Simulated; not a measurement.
# GW calculation, with input and output: BeS

The run: GW calculation of BeS (F-43m, 2 atoms in the cell). Method and program: DFT, PBE, plane waves, PAW, no spin polarisation.

The structure derives from an entry of the Crystallography Open Database. Some settings of this run were made unusual or wrong on purpose. The geometry comes from this level: r2SCAN.

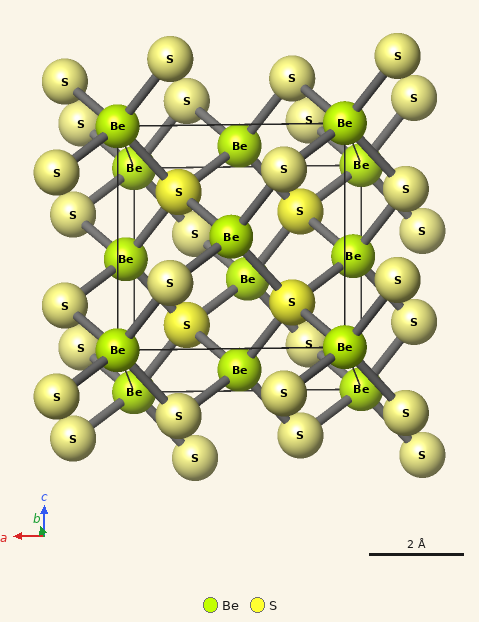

*The structure (ball-and-stick view of the cell 4 times as large as that of the calculation, set on its symmetry axes, seen at an oblique angle; neighbours outside the cell are drawn fainter). An atom can appear more than once, as a periodic image.*

Near neighbours in the periodic cell (some may lie outside the picture): Be has 4 S at 2.11 Å; S has 4 Be at 2.11 Å.

## The input
```yaml
crystal:
  lattice:
    - [0.0, 2.4343066366, 2.4343066366]
    - [2.4343066366, 0.0, 2.4343066366]
    - [2.4343066366, 2.4343066366, 0.0]
  atoms:
    - { symbol: Be, position: [0.0, 0.0, 0.0] }
    - { symbol: S, position: [0.25, 0.25, 0.25] }
kpoints:
  mp_grid: { grid: [4, 4, 4] }
hamiltonian:
  xc: pbe
scf:
  occupations: { method: fixed }
gw:
  n_empty_bands: 8
  ecut_chi: 80
  qp_bands: [v1, c1]
  qp_kpoints: band_edges
  screening: { model: contour_deformation }
```

Launched with:
```bash
dft run input.yaml --threads 4 --pin off --max-ram 3686MiB --backend cpu --events-out ev --progress --plain --runs-dir out
```

## Log
```
Engine: dft, aarch64-unknown-linux-gnu
Pseudopotentials: kind: paw
Pseudopotential: Be, paw, valence charge 2, recommended cutoff 420 eV (normal), Be.paw
Pseudopotential: S, paw, valence charge 6, recommended cutoff 420 eV (normal), S.paw
Functional definition: PBE
  parameter kappa = 0.804
  parameter beta = 0.06672455060314922
  exchange = pbe_x(kappa = kappa, mu = beta*pi^2/3)
  correlation = pbe_c(beta = beta)
Crystal: 2 atoms, lattice volume = 28.851 Å³
Basis set: ecut = 420 eV, 537 PW (Γ)
Bands: 8, of which v1, the nominal top of the filled ones, is band 4 counted from 1 (3 counted from 0)
Symmetry: 24 space group operations
Space group: F-43m (ITA 216), of the structure as read, at distance tolerance 3.1e-5 Å
k-points: 8 of 64 (time reversal used)
Non-local potential: Be, projectors of the file, l = 0: 2, l = 1: 2, l = 2: 1
Non-local potential: S, projectors of the file, l = 0: 2, l = 1: 2, l = 2: 2
PAW form: soft (Blöchl's): semilocal exchange-correlation on the pseudo side does not see the compensation charge
PAW one-centre angular grid: Be, 110 points (default); XC on 64 Gauss nodes
PAW one-centre angular grid: S, 110 points (default); XC on 64 Gauss nodes
Initial density: superposition of atomic densities (neutral atoms: chi_scale 0, normalization atom), corrected by the library's trained network
Initial wavefunctions: pseudopotential atomic-orbital guess
Functional: x = pbe(κ = 0.804, μ = 0.2195149727645171), c = pbe(β = 0.06672455060314922)
SCF iter   1: F=—  HF=-996.916475 eV  |F-HF|=—  |Δ(HF+E_count)|=         —  Δρ=1.29e-3  dr2=6.79e-4  ethr=1.77e-3  ⟨swp⟩=4.5  Hψ=462  notcnv=0  defer=11
preconditioner: auto → none  [insulator: Δε(μ)=3.134 eV  Ē_g=12.658 eV  n_scr=0 (ndim 8)  ℏωp=19.6 eV  f_vac=0.000  ε∞_Penn≈3.4]
SCF iter   2: F=—  HF=-996.915926 eV  |F-HF|=—  |Δ(HF+E_count)|=   5.48e-4  Δρ=6.35e-4  dr2=1.04e-4  ethr=8.48e-6  ⟨swp⟩=2.4  Hψ=181  notcnv=0  defer=13
SCF iter   3: F=—  HF=-996.915911 eV  |F-HF|=—  |Δ(HF+E_count)|=   1.54e-5  Δρ=2.90e-4  dr2=1.18e-5  ethr=1.30e-6  ⟨swp⟩=2.0  Hψ=90  notcnv=0  defer=11
SCF iter   4: F=—  HF=-996.915959 eV  |F-HF|=—  |Δ(HF+E_count)|=   4.80e-5  Δρ=1.21e-4  dr2=5.65e-6  ethr=1.48e-7  ⟨swp⟩=2.0  Hψ=101  notcnv=0  defer=7
SCF iter   5: F=—  HF=-996.915957 eV  |F-HF|=—  |Δ(HF+E_count)|=   1.47e-6  Δρ=6.10e-5  dr2=1.42e-6  ethr=7.07e-8  ⟨swp⟩=1.0  Hψ=64  notcnv=0  defer=6
SCF iter   6: F=-996.915957 eV  HF=-996.915957 eV  |F-HF|=2.24e-8  |Δ(HF+E_count)|=   4.77e-7  Δρ=9.31e-6  dr2=3.24e-8  ethr=1.25e-9  ⟨swp⟩=3.4  Hψ=372  notcnv=0
SCF 1 converged in 6 iterations: F = -996.915957 eV  dr2 = 3.24e-8
  greatest PAW one-centre occupation: 0.847 electrons in one spin orbital (limit 2), on the S atom at site 1 (counted from 0), in its partial waves of l = 0
NSCF: frozen V_eff on 8 k-points
G₀W₀ screening: q 1/8
G₀W₀ screening: q 2/8 (q-point 5)
G₀W₀ screening: q 3/8 (q-point 6)
G₀W₀ screening: q 4/8 (q-point 2)
G₀W₀ screening: q 5/8 (q-point 4)
G₀W₀ screening: q 6/8 (q-point 8)
G₀W₀ screening: q 7/8 (q-point 3)
G₀W₀ screening: q 8/8 (q-point 7)
G₀W₀ self-energy: k 1/5
G₀W₀ self-energy: k 2/5
G₀W₀ self-energy: k 3/5
G₀W₀ self-energy: k 4/5
G₀W₀ self-energy: k 5/5
NSCF: frozen V_eff on 1 k-points
SCF converged after 6 iterations
Free energy (F): -996.915957 eV
Harris-Foulkes:  -996.915957 eV  (|F-HF|=2.24e-8)
Internal energy: -996.915957 eV  (E = F + TS)
E sigma→0 (E₀):  -996.915957 eV
Fermi energy:    5.230636 eV
--- Per-component energies (eV) ---
  E_band       = 0.959637
  E_kinetic    = 128.291604
  E_local      = -117.217666  (includes V_loc(G=0)·N_el)
  E_nonlocal   = 32.674779
  E_hartree    = 36.182831
  E_xc         = -117.250241
  E_vxc        = -108.752007  (∫ρ·V_xc dr)
  E_paw        = -659.926946  (= ΣΔE_a)
  E_vpaw       = -6.401411  (= ΣTr[D̂ρ^β])
  E_aug_tail   = 0.000001  (compensation charges beyond the density's cutoff)
  E_ewald      = -299.670319
  E_smearing   = -0.000000  (= −TS)
  E_closure    = 0.000000  (closes the sum)
  Σ components = -996.915957   (vs F -996.915957, Δ=0.00e0)
--- Band table (eV; the first three rows and the last of 8) ---
  k-point 0: bands = ["-8.3859", "5.2306", "5.2306", "5.2306", "10.8732", "10.8732", "10.8732", "11.0168"]
  k-point 1: bands = ["-7.7302", "1.9597", "4.6424", "4.6424", "10.7303", "11.7614", "11.7614", "14.4036"]
  k-point 2: bands = ["-6.8041", "-0.4909", "4.2100", "4.2100", "10.6454", "11.7590", "11.7590", "16.3822"]
  k-point 7: bands = ["-6.2185", "1.0140", "1.4176", "1.9335", "11.6735", "13.2843", "13.6039", "13.9814"]
--- G₀W₀: contour deformation, 5 samples at zero and on the imaginary axis and 2 off it, 64 q-points, 8 empty bands' worth ---
  eigenvalues of the whole cell's RPA ε∞ on this k-mesh (on a slab, of 1 + 4πα/V) = 5.6685, 5.6685, 5.6685; static W/v taken at q = 0 is 0.176414
  bands read: the sum over 12 bands ends inside a degenerate multiplet in 2 slots, whose members it reads at an even weight; the widest, k=0: bands 12 to 14 (counted from 1) at 1/3 each
  gw.qp_kpoints: band_edges: 5 of 8 stored k-points solved, in 1 pass; an edge of the gap read off the rows below is read off those points alone
    valence top: of the k-points left out ik 5 came nearest to being solved in a further pass, in band 4 (counted from 1, as in the quasiparticle table): it holds the edge there only if its correction is more favourable than any solved in that band by at least 1.100 eV; those differ by 0.351 eV
    conduction bottom: of the k-points left out ik 4 came nearest to being solved in a further pass, in band 5 (counted from 1, as in the quasiparticle table): it holds the edge there only if its correction is more favourable than any solved in that band by at least 1.603 eV; those differ by 0.635 eV
    ik  band        ε_KS         Σx   Σc(E_QP)       V_xc       Z   E_QP_lin       E_QP  E_QP is
     0     4      5.2306   -18.7795     2.9115   -15.8795  0.8007     5.2421     5.2421  root
     0     5     10.8732    -5.8533    -3.4615   -11.1628  0.8173    12.7547    12.7210  root
     1     4      4.6424   -18.4144     2.9950   -15.3581  0.7974     4.5811     4.5811  root
     1     5     10.7303    -6.7514    -3.5057   -11.8614  0.8182    12.3594    12.3345  root
     2     4      4.2100   -18.3669     3.1190   -15.1205  0.7940     4.0825     4.0827  root
     2     5     10.6454    -7.0710    -3.4885   -12.1230  0.8180    12.2322    12.2090  root
     3     4      3.6418   -17.9049     3.1760   -14.5296  0.7908     3.4421     3.4425  root
     3     5      9.6677    -5.7716    -3.2718   -10.5567  0.8239    11.2004    11.1809  root
     6     4      2.6243   -17.8709     3.4831   -14.0479  0.7812     2.2832     2.2845  root
     6     5      8.3531    -5.3949    -3.0982    -9.7062  0.8308     9.5771     9.5662  root
```

## What the run reported

- outcome: converged
- space group (tolerance 0.01 Å): F-43m (216)
- electrons treated: 8
- free energy: −996.9160 eV
- Fermi energy: 5.231 eV
- gap on the k-point mesh: 3.12 eV
- quasiparticle gap on the mesh: 4.32 eV
- hardware: 4 threads of Arm Neoverse V1, 112 GiB of memory available, shared host
- wall time: 0.91 s (CPU time 1.9 s)
- peak memory: 0.25 GiB

Some settings of this run were drawn to be unusual or wrong. It converged; results that depend on the unusual settings are not reference values. The GW levels are not extrapolated in basis or mesh.
